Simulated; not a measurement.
Single-point calculation, with input and output: C$_{12}$H$_{8}$N$_{2}$Ru (charge +1)

C$_{12}$H$_{8}$N$_{2}$Ru (Ru(C5H4CN)2), charge +1, multiplicity 2, computed with UKS PBE-D4/def2-SVP.

The geometry comes from this level: PBE-D4/def2-SVP.

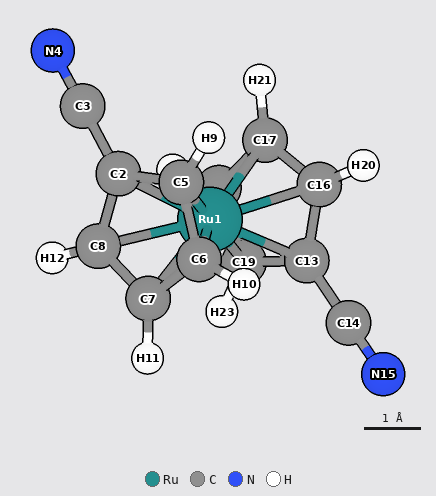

*The input geometry (ball-and-stick view, seen at a tilt; atoms are numbered from 1 in the order of the input). Sticks mark near contacts.*

Bond lengths as drawn: C–C 1.43 to 1.45 Å, C–H 1.10 Å, C–N 1.17 Å and C–Ru 2.17 to 2.19 Å.

## Results in brief

```tsv
quantity	value
outcome	converged
total energy	−18100.0290 eV
mean-field energy	−18099.1841 eV
dispersion energy	−0.8448 eV
⟨S²⟩	0.754
SCF solution under orbital rotations	stable
HOMO (either spin)	−10.96 eV
LUMO (either spin)	−10.80 eV
hardware	4 threads of Arm Neoverse V1, 23 GiB of memory available, shared host
wall time	18 s (CPU time 70 s)
peak memory	0.7 GiB
```

## Input file
```yaml
crystal:
  periodic: [false, false, false]
  atoms:
    - {symbol: Ru, position_ang: [-0.019932, 0.009019, -0.000064]}
    - {symbol: C, position_ang: [0.535971, 1.066314, 1.813354]}
    - {symbol: C, position_ang: [1.202573, 2.327548, 1.829197]}
    - {symbol: N, position_ang: [1.749650, 3.366615, 1.854135]}
    - {symbol: C, position_ang: [1.173311, -0.239488, 1.807171]}
    - {symbol: C, position_ang: [0.133518, -1.229237, 1.796920]}
    - {symbol: C, position_ang: [-1.140026, -0.553935, 1.790090]}
    - {symbol: C, position_ang: [-0.902879, 0.862727, 1.796474]}
    - {symbol: H, position_ang: [2.254473, -0.417381, 1.832952]}
    - {symbol: H, position_ang: [0.282562, -2.315932, 1.790900]}
    - {symbol: H, position_ang: [-2.123016, -1.040154, 1.784815]}
    - {symbol: H, position_ang: [-1.655811, 1.658942, 1.815817]}
    - {symbol: C, position_ang: [-0.433912, -1.112393, -1.812898]}
    - {symbol: C, position_ang: [-0.938656, -2.446679, -1.828175]}
    - {symbol: N, position_ang: [-1.355650, -3.544445, -1.852707]}
    - {symbol: C, position_ang: [0.966943, -0.726692, -1.799076]}
    - {symbol: C, position_ang: [1.021475, 0.707825, -1.792602]}
    - {symbol: C, position_ang: [-0.327365, 1.216353, -1.795636]}
    - {symbol: C, position_ang: [-1.232987, 0.101460, -1.804488]}
    - {symbol: H, position_ang: [1.815601, -1.419989, -1.817598]}
    - {symbol: H, position_ang: [1.935061, 1.314800, -1.782638]}
    - {symbol: H, position_ang: [-0.612873, 2.275216, -1.795180]}
    - {symbol: H, position_ang: [-2.328021, 0.139505, -1.830782]}
basis:
  gaussian: {orbitals: def2-SVP, initial_orbitals: start.molden}
total_charge: 1
magnetization: {spin_polarized: true, initial_magnetization: 1}
hamiltonian: {xc: pbe, dispersion: d4}
scf: {omitted_lower_state_checks: [starts]}
output: {orbitals: {seedname: orbitals}}
```

Launched with:
```bash
dft run in.yaml --threads 4 --pin off --events-out ev --progress --plain --max-ram 6963MiB
```

## Output
```
Functional definition: PBE
  name "PBE"
  cite "Perdew, Burke & Ernzerhof, Phys. Rev. Lett. 77, 3865 (1996) doi:10.1103/PhysRevLett.77.3865"
  parent pbe
  parameter kappa = 0.804
  parameter beta = 0.06672455060314922
  exchange = pbe_x(kappa = kappa, mu = beta*pi^2/3)
  correlation = pbe_c(beta = beta)
these checks for a lower state are left out or cut short: starts
3003 factors; their error is unknown
mean field evaluation 1: about -18099.0992 eV, gradient 7.2e0 eV
mean field evaluation 2: about -18099.3477 eV, gradient 3.1e-1 eV
mean field evaluation 4: about -18099.1841 eV, gradient 3.7e-2 eV
mean field evaluation 8: about -18099.1841 eV, gradient 1.9e-5 eV
mean field -18099.18408409 eV, -665.1327470227 hartree, gradient 1.1e-5 eV, S^2 0.753897; 0 other end points of the search recorded, 0 dependent functions left out
reference -18099.18414005 eV, -665.1327490793 hartree; 55, 54 occupied and 212, 213 virtual orbitals, 3003 factors
Total energy: -18100.02895888 eV, -665.1637955986 hartree
Checks for a lower state left out: starts
```

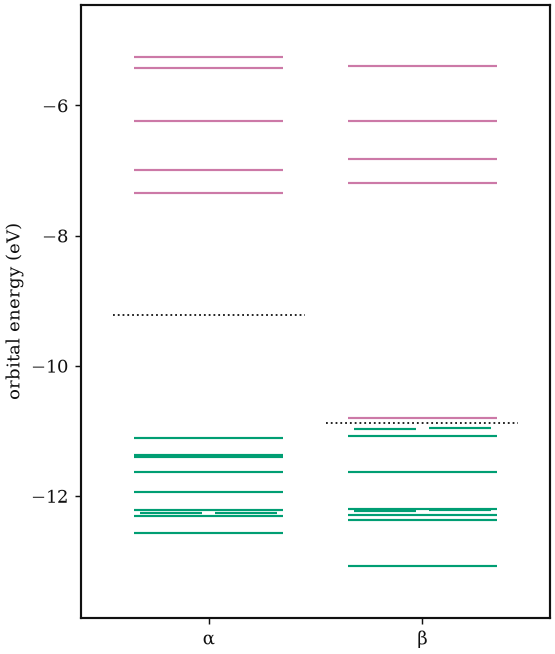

*Orbital energies near the frontier for α and β spins; the dotted line parts filled from empty levels, and levels within 0.02 eV of each other stand side by side.*

α: highest filled −11.11 eV, lowest empty −7.35 eV, 3.76 eV apart; β: highest filled −10.96 eV, lowest empty −10.80 eV, 0.16 eV apart.
